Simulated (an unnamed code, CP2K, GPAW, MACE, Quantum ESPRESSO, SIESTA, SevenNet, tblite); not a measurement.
# GPAW runs on liquid K2CO3 at 1100 K (108 atoms)

Aim: run liquid K2CO3 at 1100 K (108 atoms) in GPAW and see how near its forces come to a plane-wave reference.

Main program and level: GPAW 26.7.0; the method is named at each step.

**1. Set-up**

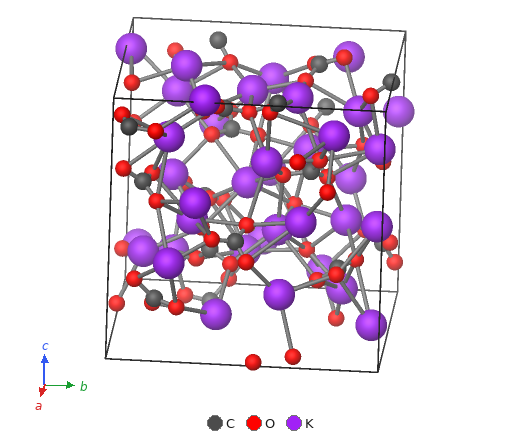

The cell as given, slightly off an axis (carbon dark grey, oxygen red, potassium purple). Bonds to atoms that aren't drawn are left out. Some periodic images of atoms are drawn too.

The cell holds 108 atoms: 18 C, 54 O and 36 K. Cell: a = 12.892 Å, b = 12.892 Å, c = 12.892 Å, α = 90.0°, β = 90.0°, γ = 90.0°. 36 K+, 18 CO3 2- placed at random, at 1.93 g/cm³; overlaps pushed apart, then 10 ps at 1500 K with harmonic planar carbonate ions with charges +1 on C and -1 on O; Joung-Cheatham ions (J. Phys. Chem. B 112, 9020 (2008)); charges of ions scaled by 0.8. Snapshot after 20 ps at 1100 K and fixed volume. The starting density is a measured one. Then every atom was moved at random, 0.03 Å r.m.s. a Cartesian component.

The yardstick, on the same geometry:

| Item | Value |
| --- | --- |
| method | Kohn-Sham DFT, PBE, SSSP efficiency 1.3.0 pseudopotentials, plane waves (Quantum ESPRESSO 7.5); sssp-pbe-1.3.0-efficiency, cutoffs 60/480 Ry, Γ point |
| r.m.s. force component | 3.018 eV/Å |
| longest force | 14.88 eV/Å |
| pressure | 6.856 GPa |
| gap (highest filled to lowest empty level) | 0.9407 eV |
| time | 29 min on 1 thread of Arm Neoverse V1, shared host |
| CPU time | 29 min |

**2. PBE, LCAO dzp, h 0.18 Å**

Method: Kohn-Sham DFT, PBE, PAW, atomic orbitals (dzp).

Contents of run.py:

```python
import numpy as np
from ase.io import read
from gpaw import GPAW, FermiDirac
from ase.parallel import parprint as print

atoms = read("structure.xyz")
atoms.calc = GPAW(
    mode="lcao",
    basis="dzp",
    h=0.18,
    xc="PBE",
    kpts={"size": (1, 1, 1), "gamma": True},
    occupations=FermiDirac(0.05),
    maxiter=200,
    symmetry={"point_group": False},
    txt="gpaw.txt",
)
energy = atoms.get_potential_energy(force_consistent=True)
forces = atoms.get_forces()
print(f"energy {energy:.6f} eV")
print("forces (eV/A)")
for i, (a, f) in enumerate(zip(atoms, forces)):
    print(f"{i:4d} {a.symbol:2s} {f[0]:10.5f} {f[1]:10.5f} {f[2]:10.5f}")
print(f"Fermi level {atoms.calc.get_fermi_level():.4f} eV")
for k in range(len(atoms.calc.get_ibz_k_points())):
    for s in range(atoms.calc.get_number_of_spins()):
        e = atoms.calc.get_eigenvalues(kpt=k, spin=s)
        n = np.searchsorted(e, atoms.calc.get_fermi_level())
        print(f"k {k} spin {s} levels about the Fermi level:", np.round(e[max(n - 6, 0):n], 4).tolist(), "|", np.round(e[n:n + 6], 4).tolist())
```

Contents of structure.xyz:

```xyz
108
Lattice="12.89176 0.00000 0.00000 0.00000 12.89176 0.00000 0.00000 0.00000 12.89176" Properties=species:S:1:pos:R:3 pbc="T T T"
C 3.22010 5.00948 8.64328
O 2.06926 4.85065 9.19647
O 4.05136 4.13619 8.57998
O 3.55013 6.29750 8.47801
C 11.73833 7.70347 12.67956
O 11.71745 8.78445 0.19699
O 10.85486 7.28410 11.93725
O 12.79662 6.97779 0.15921
C 10.86904 2.08473 2.47006
O 11.41630 3.17769 2.26573
O 9.85820 1.93660 1.94163
O 11.19263 1.13486 3.49006
C 10.16025 1.33249 8.00256
O 8.95139 1.69217 8.06625
O 10.63196 0.42388 8.73365
O 10.98107 2.06436 7.31478
C 12.78966 0.76861 11.48037
O 0.03391 2.03316 11.37324
O 11.76657 0.35311 11.73705
O 0.97900 0.22457 11.73808
C 3.85012 12.32865 8.26181
O 3.30171 11.27436 8.19542
O 5.24269 12.34090 8.01919
O 3.31550 0.38353 8.75570
C 3.23957 12.33187 3.38293
O 2.81105 0.00155 2.34179
O 2.50951 11.43035 3.76478
O 4.33137 12.72907 3.77277
C 8.20161 4.94657 11.20023
O 7.76032 6.10786 10.93840
O 9.39500 4.67249 11.66524
O 7.41985 3.90156 10.75302
C 2.88685 4.22966 12.88622
O 3.00546 3.03820 0.25423
O 2.32761 5.04300 0.97010
O 3.29023 4.83866 11.94409
C 7.22506 12.74686 12.59332
O 7.90458 11.83580 12.07803
O 6.61992 0.44631 11.73924
O 7.12167 0.08380 0.96546
C 2.89742 3.81764 5.17527
O 2.47599 2.81337 5.62777
O 4.11054 4.09919 5.43452
O 2.16105 4.67326 4.79883
C 6.80272 4.38732 3.76298
O 7.34315 5.41351 3.25788
O 7.07049 3.97788 4.91215
O 6.05358 3.70032 3.04980
C 8.91826 10.59844 3.79972
O 8.54775 9.61429 3.04955
O 8.08172 11.38097 4.01978
O 10.26532 10.62126 3.90092
C 7.68774 9.11099 8.13638
O 6.87066 9.84118 7.64365
O 8.58359 9.55421 8.98697
O 7.75001 7.79887 7.91399
[... 48 atom lines left out ...]
K 6.92171 7.56450 4.93870
K 3.53080 2.44956 2.61303
K 9.43819 4.93664 1.38741
K 2.86958 2.38420 10.28453
```

Run with:

```console
$ OMP_NUM_THREADS=1 mpirun -np 2 gpaw python run.py > output.txt
```

Output:

```text
energy -594.575587 eV
forces (eV/A)
   0 C    -1.65816    4.92515    2.02477
   1 O    -3.12462   -1.41338   -0.03713
   2 O     4.29156   -4.64667   -1.00857
   3 O     0.81871    1.12974   -0.97954
   4 C     3.38391   -8.53801   -1.75784
   5 O    -0.36238   14.20194    5.46824
   6 O    -3.97068   -2.74970   -3.43534
   7 O     0.84512   -1.86435    0.50099
   8 C     4.91814   -2.07133    7.73045
   9 O     5.67532    4.68161    0.22045
  10 O   -12.10416   -3.29858   -6.43593
  11 O     0.92211    1.31510   -1.47137
  12 C     1.17204    1.92451   -0.02538
  13 O    -3.63917    0.08005   -0.46612
  14 O     0.92407   -3.57882    1.66250
  15 O     1.91126    0.87089   -1.49018
  16 C     8.28010    7.30491    0.94688
  17 O     0.30123    5.65594   -2.55961
  18 O   -14.71645   -7.83136    2.26577
  19 O     6.65188   -5.59527    0.27100
  20 C     8.83134    0.55000   -1.03961
  21 O    -4.50222   -8.89799   -1.60269
  22 O    -1.01792    0.62937   -0.22818
  23 O    -3.51633    7.64177    3.07547
[...]
100 K     0.29641   -0.01163   -0.29856
 101 K    -1.04571    0.07549    0.37991
 102 K    -0.90133    0.83035   -0.45238
 103 K     0.32474    0.19467    0.14031
 104 K     1.41469    0.68949   -1.06814
 105 K     0.19876    0.29151    1.15267
 106 K    -0.47736   -0.29947    0.22693
 107 K    -0.50761    0.67571   -0.03707
Fermi level 3.5510 eV
k 0 spin 0 levels about the Fermi level: [2.2332, 2.2515, 2.4333, 2.4521, 2.5693, 3.2966] | [3.8054, 4.6001, 4.7182, 4.9146, 5.0255, 5.101]
```

gpaw.txt:

```text
Input parameters:
  mode=LCAO(),
  basis={'default': 'dzp'},
  h=0.18,
  kpts=MonkhorstPack(size=(1, 1, 1), gamma=True),
  maxiter=200,
  occupations=Occupations(name='fermi-dirac', width=0.05, fixmagmom=False),
  symmetry=Symmetry(point_group=False),
  xc=XC(name='PBE')
Unit cell  # Å
| periodic |         x |         y |         z |   lengths |    angles |
|----------|-----------|-----------|-----------|-----------|-----------|
|      yes | 12.891760 |  0.000000 |  0.000000 | 12.891760 | 90.000000 |
|      yes |  0.000000 | 12.891760 |  0.000000 | 12.891760 | 90.000000 |
|      yes |  0.000000 |  0.000000 | 12.891760 | 12.891760 | 90.000000 |
Number of symmetries: 1
Symmetry operations  # r_c * U_cc + t_c -> r_c
|   | kind |            matrix            |
|---|------|------------------------------|
| 0 |  E   |  1, 0, 0,  0, 1, 0,  0, 0, 1 |
BZ-sampling:
  Number of BZ points: 1
  Number of IBZ points: 1
  Monkhorst-Pack size: [1, 1, 1]
  Monkhorst-Pack shift: [0, 0, 0]
[... lines left out ...]
        l=1, rc=2.8906 Bohr: 3p-dz split-valence wave
        l=1, rc=10.2812 Bohr: 4p-dz split-valence wave
        l=1, rc=13.1094 Bohr: p-type Gaussian polarization
      Number of RI-basis functions 0
Reference energy: -718464.446203  # eV
eigensolver:
density mixing:
  MSR1-Mixer
occupation numbers:
  Fermi-Dirac:
    width: 0.0500  # eV
FastPoissonSolver using
    Stencil: 6*3+1=19 point O(h^6) finite-difference Laplacian
xc functional:
  name: PBE with 2 nearest neighbor stencil
interpolation: tri-quintic # 5. degree polynomial
convergence criteria:
- Maximum [total energy] change in last 3 cyles: 0.0005 eV / valence electron
- Maximum integral of absolute [dens]ity change: 0.0001 electrons / valence electron
- Maximum integral of absolute [eigenst]ate change: 4e-08 eV^2 / valence electron
maximum number of iterations: 200
SCF iterations
|iter     |      energy | eigst |  dens |
|---------|-------------|-------|-------|
|iter:   1| -649.958846 |      c|       |
|iter:   2| -636.713297 |      c| -1.01 |
|iter:   3| -594.731591 |      c| -1.06 |
|iter:   4| -594.539189 |      c| -1.56 |
|iter:   5| -594.595387c|      c| -1.87 |
|iter:   6| -594.573908c|      c| -2.66 |
|iter:   7| -594.571511c|      c| -3.00 |
|iter:   8| -594.572013c|      c| -3.50 |
|iter:   9| -594.571799c|      c| -3.88 |
|iter:  10| -594.571853c|      c| -4.27c|
Converged in 10 steps
Energy contributions relative to reference atoms: (reference = -718464.446203)
Energy contributions:
  Kinetic:         899.698747
  Coulomb:        -768.881035
  Zero:             12.434141
  External:          0.000000
  Xc:             -737.819971
  Entropy:          -0.007469
  Spinorbit:         0.000000
  ----------------------------
  Free energy:    -594.575587
  Extrapolated:   -594.571853
dipole moment: (75.944277, -34.427259, 130.251803)  # |e|*Ang
Fermi level: 3.551
Eigenvalues  # (at kpt = [0.000, 0.000, 0.000])
| band index |      eig [eV] | occ [0-2] |
|------------|---------------|-----------|
|          0 |       -29.497 |     2.000 |
|        ... |               |           |
|        352 |         2.182 |     2.000 |
|        353 |         2.210 |     2.000 |
[...]
|        367 |         5.530 |     0.000 |
|        ... |               |           |
|        435 |         9.553 |     0.000 |
Gap: 0.509 eV
Transition (v -> c):
  (s=0, k=0, n=359, [0.00, 0.00, 0.00]) -> (s=0, k=0, n=360, [0.00, 0.00, 0.00])
No difference between direct/indirect transitions
```

Hardware: 2 MPI ranks of Arm Neoverse V1, shared host.

Banners, paths, timers and routine set-up lines are dropped from the logs unmarked, and long logs keep their key lines alone; longer cuts are marked.

Against the reference:

| Quantity | Value |
| --- | --- |
| r.m.s. force component | 3.484 eV/Å |
| r.m.s. difference of force components | 534.7 meV/Å |
| longest difference of force vectors | 2071 meV/Å |
| force difference over r.m.s. force | 17.72 % |
| slope of forces against the reference's | 1.15 |
| correlation of force components | 0.9967 |
| gap (highest filled to lowest empty level) | 0.5088 eV |
| gap difference | -0.4319 eV |

Length of the force difference by element (eV/Å):

```csv
element,atoms,mean,most
C,18,0.68,1.3
K,36,0.19,0.37
O,54,1.2,2.1
```

Levels nearest the highest filled one (eV from it): -1.06, -1.05, -0.86, -0.84, -0.73, 0.00, 0.51, 1.30, 1.42, 1.62, 1.73, 1.80.

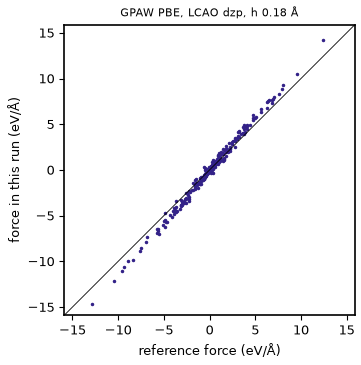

Force components against those of the reference; the line marks equality.

Local excerpt of 9 atoms (numbers count through the whole input) about O32, which has 3 bonded neighbours where the commonest count for O is 4; x, y, z are measured from there.

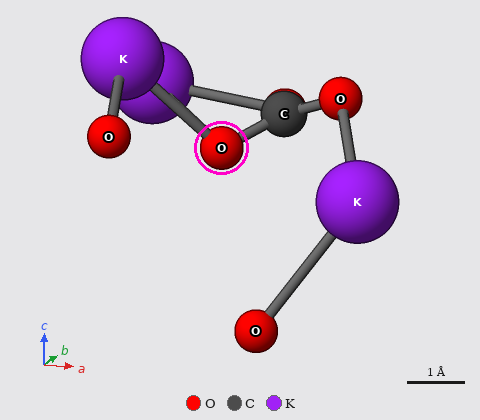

The atoms of the table, within 3.8 Å (arrows a, b, c point along x, y, z); some may hide others; the central atom is ringed.

```csv
atom,x,y,z,distance (Å),bonds,Fx,Fy,Fz (eV/Å)
O32,0.00,0.00,0.00,0.00,3,0.96,1.19,1.10
C29,0.78,1.05,0.45,1.38,3,-0.66,-4.08,-2.25
O30,0.34,2.21,0.19,2.24,4,0.08,2.25,0.31
O31,1.98,0.77,0.91,2.31,4,0.36,0.09,0.47
K75,-1.53,-0.94,1.73,2.50,4,0.33,-0.15,0.34
K78,-2.19,2.17,0.46,3.12,5,0.35,0.12,-0.87
K102,3.14,-1.38,-0.35,3.45,6,-1.05,0.08,0.38
O39,-0.80,-3.46,0.99,3.68,5,-6.51,6.33,-5.19
O14,1.53,-2.21,-2.69,3.80,5,-3.64,0.08,-0.47
```

Atoms are counted from 1 here, from 0 in the log.

Forces lie 18 % from the reference's.

**3. PBE, LCAO dzp, h 0.18 Å, other mixer settings**

Method: Kohn-Sham DFT, PBE, PAW, atomic orbitals (dzp).

run.py: that of step 2 with these lines changed.

```diff
@@ -2,3 +2,3 @@
 from ase.io import read
-from gpaw import GPAW, FermiDirac
+from gpaw import GPAW, FermiDirac, Mixer
 from ase.parallel import parprint as print
@@ -13,2 +13,3 @@
     occupations=FermiDirac(0.05),
+    mixer=Mixer(0.1, 5, 50),
     maxiter=200,
```

structure.xyz is that of step 2.

Output:

```text
energy -594.575588 eV
forces (eV/A)
   0 C    -1.65644    4.92641    2.02386
   1 O    -3.13437   -1.41494   -0.03963
   2 O     4.29665   -4.64881   -1.00900
   3 O     0.82164    1.12986   -0.97810
   4 C     3.38140   -8.54211   -1.75262
   5 O    -0.36304   14.21155    5.47477
[...]
105 K     0.19896    0.29094    1.15264
 106 K    -0.47797   -0.30381    0.22502
 107 K    -0.50944    0.67745   -0.03853
Fermi level 3.5504 eV
k 0 spin 0 levels about the Fermi level: [2.2339, 2.2522, 2.4338, 2.4526, 2.5704, 3.2961] | [3.8047, 4.5996, 4.7175, 4.9143, 5.025, 5.1005]
```

gpaw.txt:

```text
Input parameters:
  mode=LCAO(),
  basis={'default': 'dzp'},
  h=0.18,
  kpts=MonkhorstPack(size=(1, 1, 1), gamma=True),
  maxiter=200,
[... lines left out ...]
  occupations=Occupations(name='fermi-dirac', width=0.05, fixmagmom=False),
[... lines left out ...]
  Fermi-Dirac:
[... lines left out ...]
convergence criteria:
- Maximum [total energy] change in last 3 cyles: 0.0005 eV / valence electron
[... lines left out ...]
Converged in 13 steps
[... lines left out ...]
  Free energy:    -594.575588
[... lines left out ...]
Fermi level: 3.550
[... lines left out ...]
|        ... |               |           |
|        352 |         2.183 |     2.000 |
|        353 |         2.210 |     2.000 |
[...]
|        367 |         5.529 |     0.000 |
|        ... |               |           |
|        435 |         9.553 |     0.000 |
Gap: 0.509 eV
Transition (v -> c):
  (s=0, k=0, n=359, [0.00, 0.00, 0.00]) -> (s=0, k=0, n=360, [0.00, 0.00, 0.00])
No difference between direct/indirect transitions
```

Compared with the plane-wave run:

* r.m.s. force component: 3.485 eV/Å
* r.m.s. difference of force components: 536.2 meV/Å
* longest difference of force vectors: 2078 meV/Å
* force difference over r.m.s. force: 17.77 %
* slope of forces against the reference's: 1.151
* correlation of force components: 0.9967
* gap (highest filled to lowest empty level): 0.5086 eV
* gap difference: -0.4321 eV
* energy less the same-level run's: 0 meV/atom
* r.m.s. force difference from the same-level run: 2.859 meV/Å

Against the first run (18 %), the force difference from the reference is 18 %: another solver or mixer reaches the same state.

**4. PBE, LCAO sz(dzp), h 0.18 Å**

Method: Kohn-Sham DFT, PBE, PAW, atomic orbitals (sz(dzp)).

run.py: that of step 3 with these lines changed.

```diff
@@ -2,4 +2,3 @@
 from ase.io import read
-from gpaw import GPAW, FermiDirac, Mixer
-from ase.parallel import parprint as print
+from gpaw import GPAW, FermiDirac
 
@@ -8,3 +7,3 @@
     mode="lcao",
-    basis="dzp",
+    basis="sz(dzp)",
     h=0.18,
@@ -13,3 +12,2 @@
     occupations=FermiDirac(0.05),
-    mixer=Mixer(0.1, 5, 50),
     maxiter=200,
```

structure.xyz is that of step 3.

Run with:

```console
$ OMP_NUM_THREADS=1 python run.py > output.txt
```

Output:

```text
energy -457.986511 eV
forces (eV/A)
   0 C    -2.94194    6.59439    0.58581
   1 O    -8.39565   -2.23883    2.51358
   2 O     9.59896  -10.22288   -1.41053
   3 O     2.07577    5.72832   -1.62449
   4 C     4.74813  -11.73447   -1.95481
   5 O    -0.46636   22.65354    8.56576
   6 O    -9.20972   -5.11241   -8.02825
   7 O     4.90015   -4.66565    1.84780
   8 C     9.37394   -4.41280   10.18806
   9 O     8.76089   10.86595   -0.84907
  10 O   -20.59820   -4.65115  -10.65571
  11 O     1.73138   -1.28929    1.26947
  12 C     1.54677    1.51447   -1.25412
  13 O   -10.09982    1.99228   -0.15530
  14 O     3.44324   -8.25703    5.56537
  15 O     5.53885    4.12057   -4.50776
  16 C    10.21150    7.93334   -2.35967
  17 O     0.90533   11.67157   -3.05945
  18 O   -23.19243  -11.34200    4.58211
  19 O    12.51403   -8.67445    1.68208
  20 C    12.12764    1.54622   -3.27989
  21 O    -8.29345  -16.41363   -2.01070
  22 O     2.88097    0.68160   -0.88936
  23 O    -7.16597   14.06187    6.53846
[...]
100 K     0.25450   -0.05976   -0.39217
 101 K    -0.95252   -0.03871    0.54601
 102 K    -0.93384    0.94760   -0.23594
 103 K     0.23561    0.02828    0.23315
 104 K     1.44129    0.64633   -0.99802
 105 K     0.22716    0.18096    0.99736
 106 K    -0.43042   -0.48226    0.20085
 107 K    -0.55521    0.89926   -0.11801
Fermi level 3.7864 eV
k 0 spin 0 levels about the Fermi level: [2.407, 2.4715, 2.8016, 2.8361, 3.0455, 3.473] | [4.0999, 4.6912, 4.9573, 5.0524, 5.2193, 5.3562]
```

gpaw.txt:

```text
Input parameters:
  mode=LCAO(),
  basis={'default': 'sz(dzp)'},
  h=0.18,
  kpts=MonkhorstPack(size=(1, 1, 1), gamma=True),
  maxiter=200,
  occupations=Occupations(name='fermi-dirac', width=0.05, fixmagmom=False),
  symmetry=Symmetry(point_group=False),
  xc=XC(name='PBE')
Unit cell  # Å
| periodic |         x |         y |         z |   lengths |    angles |
[... lines left out ...]
  Fermi-Dirac:
[... lines left out ...]
convergence criteria:
- Maximum [total energy] change in last 3 cyles: 0.0005 eV / valence electron
[... lines left out ...]
Converged in 10 steps
[... lines left out ...]
  Free energy:    -457.986511
  Extrapolated:   -457.985136
dipole moment: (76.536371, -31.912961, 133.450520)  # |e|*Ang
Fermi level: 3.786
Eigenvalues  # (at kpt = [0.000, 0.000, 0.000])
| band index |      eig [eV] | occ [0-2] |
|------------|---------------|-----------|
|          0 |       -29.837 |     2.000 |
|        ... |               |           |
|        352 |         2.359 |     2.000 |
|        353 |         2.378 |     2.000 |
[...]
|        367 |         5.719 |     0.000 |
|        ... |               |           |
|        435 |        10.351 |     0.000 |
Gap: 0.627 eV
Transition (v -> c):
  (s=0, k=0, n=359, [0.00, 0.00, 0.00]) -> (s=0, k=0, n=360, [0.00, 0.00, 0.00])
No difference between direct/indirect transitions
```

Compared with the plane-wave run:

| Item | Value |
| --- | --- |
| r.m.s. force component | 6.053 eV/Å |
| r.m.s. difference of force components | 3392 meV/Å |
| longest difference of force vectors | 11530 meV/Å |
| force difference over r.m.s. force | 112.4 % |
| slope of forces against the reference's | 1.88 |
| correlation of force components | 0.9373 |
| gap (highest filled to lowest empty level) | 0.6269 eV |
| gap difference | -0.3138 eV |

This is a coarse setting, run to see what it loses.

Against the first run (18 %), the force difference from the reference is 112 %, with 576 basis functions against 1620: the smaller basis costs accuracy.

(Continued in part 2 of 2.)

[Also dropped from logs without a mark: logging warnings of Python, and SIESTA's first energy breakdown and zero terms.]

[Logs are printed without paths, hosts, clocks, repeated set-up lines and the standing remarks that a program may print on its own settings, such as how far it seeks lower states.]

[Hosts, paths, dates, database ids (printed as entryN), source tags and the programs' standing remarks are cut or masked in the printed files.]
